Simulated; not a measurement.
# Sn_Mg in MgO (Fm-3m): charge-transition levels and formation energies, part 2 of 2

Aim: at which Fermi levels does Sn_Mg in MgO (Fm-3m) change its charge? The model is a cell of 54 host atoms with 1 Mg taken out and 1 Sn put in.

Place-levels on r2SCAN runs: charge-transition levels and formation energies with image-charge correction and potential alignment at the atomic sites; PAW set soft_1.

So far. Step 3 (place-levels, r2SCAN): The host's formation energy from the elements is -2.963 eV per atom; it sets how far the chemical potentials can move.

## 3. place-levels, r2SCAN (continued)

Limit set by the element alone; other compounds of these elements are not counted. Chemical potentials from the elements' reference states: Mg 0.00 eV, O -5.93 eV, Sn 0.00 eV. Formation energies (Mg-rich), with the Fermi level at the valence top and at the conduction bottom (gap 5.68 eV):

```
charge  at valence top (eV)  at conduction bottom (eV)  correction included (eV)
    +2                -0.11                      11.25                      1.79
    +1                 3.72                       9.39                      0.65
     0                 7.43                       7.43                      0.00
    −1                13.61                       7.94                     -0.53
```

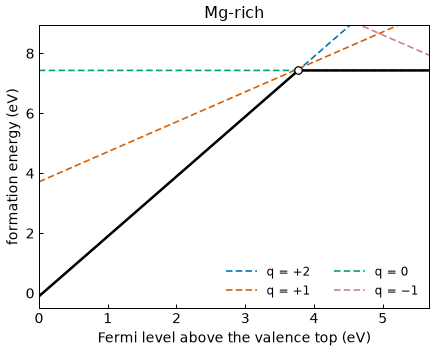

Formation energy against Fermi level; the thick line follows the lowest charge state and circles mark the transition levels.

Limit set by the element alone; other compounds of these elements are not counted. Chemical potentials from the elements' reference states: O 0.00 eV, Mg -5.93 eV, Sn 0.00 eV. Formation energies (O-rich), with the Fermi level at the valence top and at the conduction bottom (gap 5.68 eV):

```
charge  at valence top (eV)  at conduction bottom (eV)  correction included (eV)
    +2                -6.03                       5.32                      1.79
    +1                -2.21                       3.47                      0.65
     0                 1.51                       1.51                      0.00
    −1                 7.69                       2.01                     -0.53
```

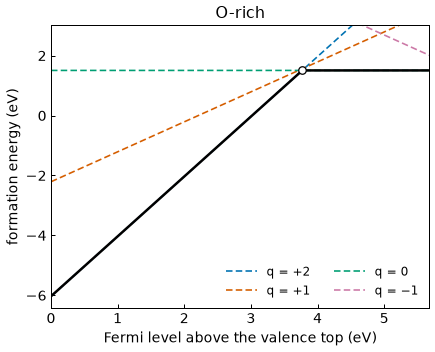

Formation energy against Fermi level; the thick line follows the lowest charge state and circles mark the transition levels.

Charge transition levels, in eV, zero at the valence-band top of the host:

```
       conduction bottom  valence top
Sn_Mg               5.68         0.00
```

```
        level  energy (eV)
Sn_Mg  (+2/0)         3.77
```

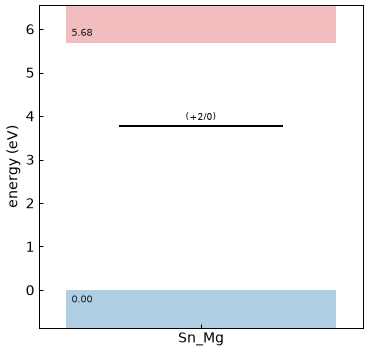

Charge transition levels. Shaded: valence and conduction bands.

## 4. Effect of the sampling

The relaxations' own energies give the levels at their sampling, for comparison.

The input, levels.relax_mesh.yaml:

```yaml
host:
  run: host.relax.run
states: [qm1_M1.relax.run, q0.relax.run, qp1_M1.relax.run, qp2.relax.run]
chemical_potentials:
  Mg:
    energy: -1926.407918
    dataset: "<sha256 of the dataset>"
  Sn:
    energy: -6038.703821
    dataset: <sha256 of the dataset>
```

Run with:

```sh
dft place-levels levels.relax_mesh.yaml -- --threads 4 --pin off --max-ram 7536MiB
```

The log of the run:

```text
[...]
formation energy of charge +2: +0.001 eV with the Fermi level at the valence edge
formation energy of charge +1: +3.682 eV with the Fermi level at the valence edge
formation energy of charge 0: +7.287 eV with the Fermi level at the valence edge
formation energy of charge -1: +13.542 eV with the Fermi level at the valence edge
  edges by r2scan, gap 5.659 eV; the host is sampled to repeats of 8.93 Å
[... the lines on each state left out ...]
```

Elapsed: 0.14 s, on 4 threads of Arm Neoverse V1, shared host.

Levels between neighbouring charges, in eV above the valence top:

```
                        gap (eV)  (+2/+1)  (+1/0)  (0/−1)
one point at (¼, ¼, ¼)      5.66     3.68    3.60    6.26
  a 2×2×2 shifted mesh      5.68     3.82    3.72    6.18
```

Going from one point at (¼, ¼, ¼) to a 2×2×2 shifted mesh moves the levels that carry no band-filling term by up to 0.14 eV and formation energies against the elements by up to 0.14 eV; band-filling terms, which differ between samplings, are in these energies.

## 5. What came out

| Property | Result |
| --- | --- |
| gap of the host | 5.68 eV (r2SCAN) |
| level (plus 2/plus 1) | 3.82 eV above the valence top, not a change between lowest states |
| level (plus 1/0) | 3.72 eV above the valence top, not a change between lowest states |
| level (0/minus 1) | 6.18 eV above the valence top, past the conduction bottom (6.57 eV above the valence top without the band-filling term) |
| level (plus 2/0) | 3.77 eV above the valence top |
| lowest of the charges placed, just above the valence top (0.02 eV) | +2 |
| lowest of the charges placed, just below the conduction bottom (0.02 eV) | 0 |
| lowest formation energy at mid-gap of the charges run, Mg-rich | 5.57 eV |
| lowest formation energy at mid-gap of the charges run, O-rich | -0.35 eV |

What this shows: Of the charges placed (−1, 0, +1 and +2), the lowest changes at 3.77 eV (+2/0) above the valence top, in a gap of 5.68 eV. (+2/0) passes over charge +1, which lies 0.05 eV above the two there; a lower structure or spin state of it, if missed, would change that. Charges above +2 were not placed, so these runs say nothing of levels that involve them. States placed: +2 at 0 μB; +1 at 1 μB; 0 at 0 μB; −1 at 1 μB. Other spin states or structures, where not listed, weren't placed. The program finds carriers beyond a band edge of the host and adds a band-filling term at charge −1 (-0.38 eV); steps to such a charge show no bound level, and a defect level inside a band would be read the same way. Corrections reach 1.8 eV, so the cell is small for these charges and their levels are rough. Sn is taken at its element; compounds, which aren't counted here, bound the chemical potentials and would shift these formation energies. Going from one point at (¼, ¼, ¼) to a 2×2×2 shifted mesh moves the levels that carry no band-filling term by up to 0.14 eV and formation energies against the elements by up to 0.14 eV; band-filling terms, which differ between samplings, are in these energies. The program doubts the alignment of potentials for at least one state, a sign that the cell is small. What this leaves open: the images are only 8.9 Å apart; r2SCAN makes the gap too small and tends to spread out bound carriers; where a gas molecule sets a chemical potential or the host's formation energy, its binding is uncorrected; spin–orbit coupling, which can matter with heavy atoms, is left out; force components of up to 0.24 eV/Å remain in a run at the final settings.

Comparison with the measured values:

```
                             quantity  measured           r2SCAN
band gap (least gap of the host) (eV)      7.83  5.68 (-2.15 eV)
```

Measured values from arxiv:0908.1581 (2009).

**Verdict.** The band gap is off by -2.15 eV: a clear miss. Local and semilocal functionals usually give gaps below the measured ones. Zero-point and thermal motion shift the measured gap.

[Logs are printed without paths, hosts, clocks, repeated set-up lines and the standing remarks that a program may print on its own settings, such as how far it seeks lower states.]

[Hosts, paths, dates, database ids (printed as entryN), source tags and the programs' standing remarks are cut or masked in the printed files.]

[Where a table of states has a column of steps, it counts the stored structures, which are thinned; the runs took as many ionic steps or more.]

[A defect's name tells the site on which it was built; relaxed atoms can leave that site.]

[For some hosts the program warned that the k-mesh of the response run may be too coarse for force constants and the static dielectric constant; such warnings are not shown here.]
